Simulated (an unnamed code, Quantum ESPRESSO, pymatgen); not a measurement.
# RbAlF4: relaxed cells against the measured structure, part 2 of 2

The experiment: a structure determination of RbAlF4 (doi:10.1088/0022-3719/15/2/004, 1982; from the Crystallography Open Database) gives coordinates of symmetry P4/mbm and, in the standard setting, a = 5.1227 Å, c = 6.2815 Å; the temperature isn't stated. Of 1 other database entry left by a screen for date, conditions and known doubts (one for each paper, copies merged, outliers from papers on other subjects dropped), 1 agrees within 0.3 % on the edges; its volume differs by +0.1 %. The database also has entries of this formula in Pmmn, P4/mmm and I-4c2, which weren't examined. The runs start from another database entry of the same phase, not among these (a = 5.1375 Å, c = 6.2912 Å). The calculations give a static lattice, without the thermal and zero-point expansion that the measured cell holds, so a cell somewhat smaller than measured can be the better one. How near does each level of theory come, and at what cost?

Plane-wave DFT relaxations.

So far, conv a (Å): step 2 (PBEsol, the base run) 5.13; step 3 (LDA) 5.01; step 4 (PBEsol (QE, GBRV)) 5.12.

## 5. PBEsol (QE, PseudoDojo)

Level of this step: DFT, PBEsol, plane waves, PseudoDojo 0.4.1 norm-conserving potentials, scalar-relativistic, no spin, cell and ions relaxed at zero pressure, no thermal or zero-point expansion (Quantum ESPRESSO).

Another program, Quantum ESPRESSO, with other potentials tests how much of the PBEsol result belongs to the implementation.

pw.in reads:

```
&control
  calculation = 'vc-relax'
  pseudo_dir = './'
  outdir = './tmp'
  disk_io = 'none'
  tstress = .true.
  tprnfor = .true.
  forc_conv_thr = 3.89e-04
  etot_conv_thr = 1.0e-4
  nstep = 60
/
&system
  ibrav = 0
  nat = 12
  ntyp = 3
  ecutwfc = 84
  ecutrho = 336
  occupations = 'smearing'
  smearing = 'fd'
  degauss = 0.00367
/
&electrons
  conv_thr = 6.0e-08
  mixing_beta = 0.4
  electron_maxstep = 120
/
&ions
/
&cell
  press_conv_thr = 0.15
/
ATOMIC_SPECIES
  Rb 85.468 Rb.upf
  Al 26.982 Al.upf
  F 18.998 F.upf
CELL_PARAMETERS angstrom
  5.13750000 0.00000000 0.00000000
  0.00000000 5.13750000 0.00000000
  0.00000000 0.00000000 6.29120000
ATOMIC_POSITIONS crystal
  Rb 0.00000000 0.50000000 0.50000000
  Rb 0.50000000 0.00000000 0.50000000
  Al 0.00000000 0.00000000 0.00000000
  Al 0.50000000 0.50000000 0.00000000
  F 0.28010000 0.21990000 0.00000000
  F 0.78010000 0.28010000 0.00000000
  F 0.71990000 0.78010000 0.00000000
  F 0.21990000 0.71990000 0.00000000
  F 0.00000000 0.00000000 0.27710000
  F 0.50000000 0.50000000 0.72290000
  F 0.00000000 0.00000000 0.72290000
  F 0.50000000 0.50000000 0.27710000
K_POINTS automatic
  5 5 4 0 0 0
```

The run is started by

```
$ OMP_NUM_THREADS=1 mpirun -n 4 pw.x -nk 4 -in pw.in > pw.x.log
```

Numbers of over 12 decimals in the logs are rounded to 6 here.

The log of the run:

```text
[banner, memory and clock lines left out]
Program PWSCF v.7.5 starts

          URL

     Message from routine setup:
     using ibrav=0 with symmetry is DISCOURAGED, use correct ibrav instead

     G-vector sticks info

     bravais-lattice index     =            0
     lattice parameter (alat)  =       9.7085  a.u.
     unit-cell volume          =    1120.5565 (a.u.)^3
     number of atoms/cell      =           12
[...]
Total force =     0.000162     Total SCF correction =     0.000012

     Computing stress (Cartesian axis) and pressure

          total   stress  (Ry/bohr**3)                   (kbar)     P=       -0.10
[...]
0.00000000  -0.00000044   0.00000000            0.00       -0.06        0.00
   0.00000000   0.00000000  -0.00000112            0.00        0.00       -0.17

     Message from routine punch:
     Nothing written, as per user request (disk_io='none')

     [... timings left out ...]
[key lines of the parts left out:]
!    total energy              =    -512.01087853 Ry
the Fermi energy is     5.8789 ev
convergence has been achieved in  11 iterations
```

Conventional cell: a = 5.1195 Å (-0.06 %), c = 6.2915 Å (+0.16 %); volume 13.741 Å³ an atom.

PBEsol (QE, PseudoDojo): volume error 0.0 %, against +0.4 % for PBEsol; the edges move by 0.19 % at most.

## 6. PBEsol-D3(BJ)

Semilocal functionals miss long-range dispersion, so an attractive term is added, which should shrink the cell.

input.yaml reads:

```yaml
crystal:
  lattice:
    - [5.1375, 0.0, 0.0]
    - [0.0, 5.1375, 0.0]
    - [0.0, 0.0, 6.2912]
  atoms:
    - { symbol: Rb, position: [0.0, 0.5, 0.5] }
    - { symbol: Rb, position: [0.5, 0.0, 0.5] }
    - { symbol: Al, position: [0.0, 0.0, 0.0] }
    - { symbol: Al, position: [0.5, 0.5, 0.0] }
    - { symbol: F, position: [0.2801, 0.2199, 0.0] }
    - { symbol: F, position: [0.7801, 0.2801, 0.0] }
    - { symbol: F, position: [0.7199, 0.7801, 0.0] }
    - { symbol: F, position: [0.2199, 0.7199, 0.0] }
    - { symbol: F, position: [0.0, 0.0, 0.2771] }
    - { symbol: F, position: [0.5, 0.5, 0.7229] }
    - { symbol: F, position: [0.0, 0.0, 0.7229] }
    - { symbol: F, position: [0.5, 0.5, 0.2771] }
kpoints:
  mp_grid: { grid: [5, 5, 4] }
scf:
  occupations: { method: fermi_dirac, width: 0.05 }
hamiltonian:
  xc: pbesol
  pseudopotentials: { kind: paw }
  dispersion: d3bj
relax:
  f_tol: 0.01
  max_steps: 60
  cell: { stress_tol: 0.02 }
output:
  forces: true
  stress: true
```

The run is started by

```
$ dft run input.yaml --threads 4 --pin off --max-ram 8192MiB --backend cpu --events-out ev --progress --plain --runs-dir out
```

The log of the run:

```text
[...]
Crystal: 12 atoms, lattice volume = 166.049 Å³
Basis set: ecut = 420 eV, 3237 PW (Γ), exchange–correlation on 72×72×90 points (8 copies of the dense FFT grid, shifted against one another)
Bands: 52, of which v1, the nominal top of the filled ones, is band 40 counted from 1 (39 counted from 0)
Symmetry: 16 space group operations
[...]
k-points: 18 of 100
[...]
- { symbol: F, position: [0.801365, 0.301365, -1.83825393775094e-19] }
    - { symbol: F, position: [0.698635, 0.801365, -1.83825393775094e-19] }
    - { symbol: F, position: [0.198635, 0.698635, -1.83825393775094e-19] }
    - { symbol: F, position: [-2.391751751144016e-19, 0, 0.283672] }
    - { symbol: F, position: [0.5, 0.5, 0.716328] }
    - { symbol: F, position: [-2.391751751144016e-19, 0, 0.716328] }
    - { symbol: F, position: [0.5, 0.5, 0.283672] }
[key lines of the parts left out:]
SCF converged after 6 iterations
Free energy (F): -13906.056270 eV
Fermi energy:    5.958192 eV
P = ⅓ Tr σ = -0.0014 GPa (-0.014 kbar)
```

Elapsed: 25 s, on 4 threads; peak memory 0.56 GiB; 97 s of CPU time.

Conventional cell: a = 5.0808 Å (-0.82 %), c = 6.2256 Å (-0.89 %); volume 13.393 Å³ an atom.

PBEsol-D3(BJ): volume error -2.5 %, against +0.4 % for PBEsol; the edges move by 1.04 % at most.

## 7. r2SCAN+rVV10

r2SCAN+rVV10 changes the functional and adds a dispersion term at once. The cutoff is 500 eV.

input.yaml, as its differences from that of step 6:

```diff
@@ -23,5 +23,5 @@
 hamiltonian:
-  xc: pbesol
+  xc: r2scan
   pseudopotentials: { kind: paw }
-  dispersion: d3bj
+  dispersion: rvv10
 relax:
```

The log of the run:

```text
[...]
Crystal: 12 atoms, lattice volume = 166.049 Å³
Basis set: ecut = 500 eV, 4227 PW (Γ), exchange–correlation on 180×180×216 points (64 copies of the dense FFT grid, shifted against one another)
Bands: 52, of which v1, the nominal top of the filled ones, is band 40 counted from 1 (39 counted from 0)
Symmetry: 16 space group operations
[...]
k-points: 18 of 100
[...]
- { symbol: F, position: [0.300064, 0.199936, 0.0] }
    - { symbol: F, position: [0.800064, 0.300064, 0.0] }
    - { symbol: F, position: [0.699936, 0.800064, 0.0] }
    - { symbol: F, position: [0.199936, 0.699936, 0.0] }
    - { symbol: F, position: [-3.3743924062555745e-19, 0, 0.282263] }
    - { symbol: F, position: [0.5, 0.5, 0.717737] }
    - { symbol: F, position: [-3.3743924062555745e-19, 0, 0.717737] }
    - { symbol: F, position: [0.5, 0.5, 0.282263] }
[key lines of the parts left out:]
SCF converged after 5 iterations
Free energy (F): -14129.001925 eV
Fermi energy:    5.928938 eV
P = ⅓ Tr σ = 0.0001 GPa (0.001 kbar)
```

Run time: 61 s. Hardware: 4 threads; peak memory 1.1 GiB; 3.9 min of CPU time.

The PAW files were generated with PBE; the program regenerates their frozen core for this functional.

Conventional cell: a = 5.0792 Å (-0.85 %), c = 6.2357 Å (-0.73 %); volume 13.406 Å³ an atom.

r2SCAN+rVV10: volume error -2.4 %, against +0.4 % for PBEsol; the edges move by 0.98 % at most.

## 8. Side by side

| run | Δa (%) | Δc (%) | c/a | ΔV (%) | largest atom shift from the start (Å) | wall time |
| --- | --- | --- | --- | --- | --- | --- |
| PBEsol | +0.13 | +0.16 | 1.2265 | +0.4 | 0.104 | 19 s |
| LDA | -2.11 | -2.18 | 1.2253 | -6.3 | 0.170 | 27 s |
| PBEsol (QE, GBRV) | -0.04 | +0.09 | 1.2277 | 0.0 | 0.113 | – |
| PBEsol (QE, PseudoDojo) | -0.06 | +0.16 | 1.2289 | 0.0 | 0.099 | – |
| PBEsol-D3(BJ) | -0.82 | -0.89 | 1.2253 | -2.5 | 0.153 | 25 s |
| r2SCAN+rVV10 | -0.85 | -0.73 | 1.2277 | -2.4 | 0.143 | 61 s |

The measured c/a is 1.2262. Shifts are changes of fractional coordinates times the final cell. The unnamed code times are on 4 threads of Arm Neoverse V1, shared host.

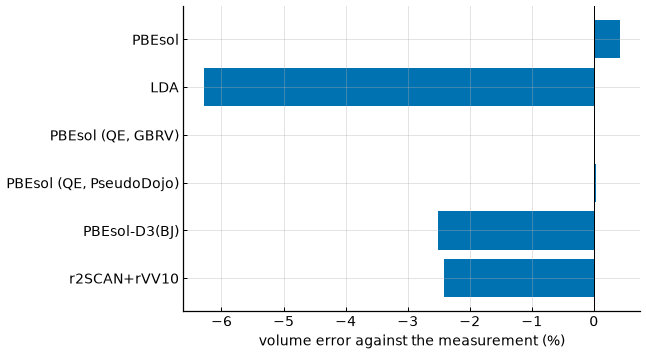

Volume error of each run; bars to the left are cells smaller than measured.

## 9. Results

| Property | Result |
| --- | --- |
| measured volume | 13.737 Å³ an atom |
| range over the levels shown, base settings | -6.3 to +0.4 % |
| a, PBEsol | 5.1293 Å (measured 5.1227 Å) |
| c, PBEsol | 6.2913 Å (measured 6.2815 Å) |

In words: Among the levels shown here at base settings, second runs of a level in another program or with other potentials apart, nearest the measured volume is PBEsol (+0.4 %) and furthest LDA (-6.3 %). Thermal and zero-point motion add to the measured volume, from a few tenths of a percent in stiff or open networks to a few percent in soft salts, soft metals and crystals of the lightest elements, and a static lattice lacks it, so the fair target lies somewhat below the measured value, by an amount that wasn't calculated. The order among levels that lie close together is therefore not settled, and convergence was looked at for the base level at most. PBEsol adds 6.7 points of volume to LDA, and the two bracket it. Dispersion changes the volume by -2.9 points in PBEsol-D3(BJ). PBEsol (QE, GBRV) lands -0.4 points from the PBEsol run in the unnamed code; its own cutoff and mesh weren't tested. PBEsol (QE, PseudoDojo) lands -0.4 points from the PBEsol run in the unnamed code; its own cutoff and mesh weren't tested. No denser mesh or higher cutoff was run at the base level, so convergence in that isn't shown. Entries of lower symmetry may be the phase that is stable on cooling, which a static calculation would prefer. Among the unnamed-code levels shown, wall times run from 19 s (PBEsol) to 61 s (r2SCAN+rVV10); they depend on the number of relaxation steps and on a shared host as well as on the functional. The series held 1 more run that this account leaves out. A further level at base settings is among them, so «nearest», «furthest» and the ranges hold for the levels shown alone.

[Logs are printed without paths, hosts, clocks, repeated set-up lines and the standing remarks that a program may print on its own settings, such as how far it seeks lower states.]

[Hosts, paths, dates, database ids (printed as entryN), source tags and the programs' standing remarks are cut or masked in the printed files.]

[Quantum ESPRESSO's closing line is left out.]
